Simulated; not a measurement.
System: TiGa2, space group P4/nmm (No. 129), 6 atoms in the cell.

```yaml
crystal:
  lattice:
    - [3.77749, 0.00000, 0.00000]
    - [0.00000, 3.77749, 0.00000]
    - [0.00000, 0.00000, 6.91605]
  atoms:
    - { symbol: Ti, position: [0.50000, 0.00000, 0.32031] }
    - { symbol: Ti, position: [0.00000, 0.50000, 0.67969] }
    - { symbol: Ga, position: [0.00000, 0.00000, 0.00000] }
    - { symbol: Ga, position: [0.50000, 0.50000, 0.00000] }
    - { symbol: Ga, position: [0.00000, 0.50000, 0.30425] }
    - { symbol: Ga, position: [0.50000, 0.00000, 0.69575] }
```

Level of theory: DFT PBE, scalar-relativistic, plane waves, PAW, no spin polarisation, 10×10×6 k mesh, 420 eV cutoff, Gaussian smearing of 0.1 eV.

What does the calculation give for the electronic structure? The path is Γ–X–M–Γ–Z–R–A–Z|X–R|M–A.

A metal: bands cross the Fermi level along this path. The last band that the electron count would fill rises to 0.62 eV above the Fermi level at Γ, leaving holes there, and the next band dips to 0.25 eV below it between M and Γ, holding electrons: an overlap of 0.87 eV. At M the nearest levels lie 1.67 eV below and 0.17 eV above the Fermi level.

The structure is an invented one, so it need not be a known or stable phase.

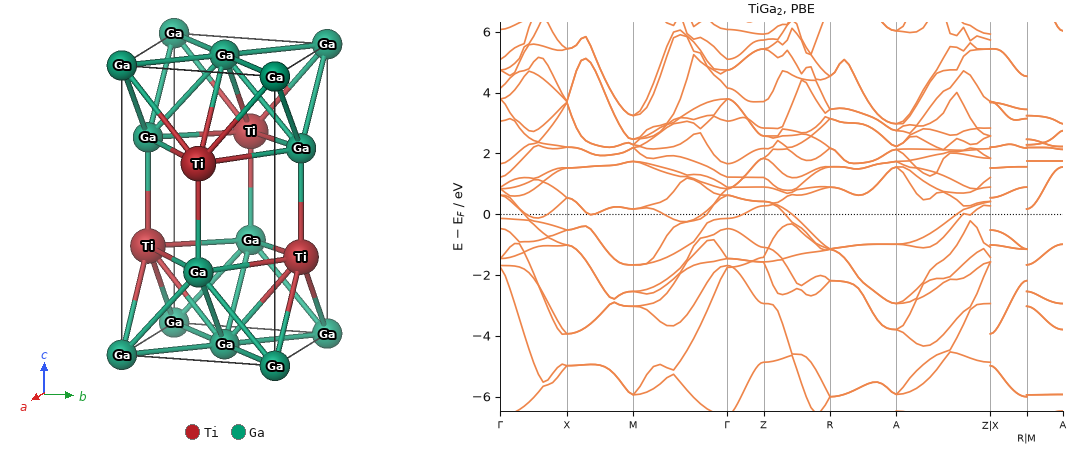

Band structure, beside the structure. Energies are counted from the Fermi level.

The PBE single point behind this (6 atoms in its input) took 2.2 min of wall time on one thread of Arm Neoverse V1, with a peak memory of 0.7 GiB. The command was `dft run input.yaml --threads 1 --pin off --max-ram 2560MiB --backend cpu --events-out ev --progress --plain --runs-dir out`. The host was shared with other jobs. The program was a development build.
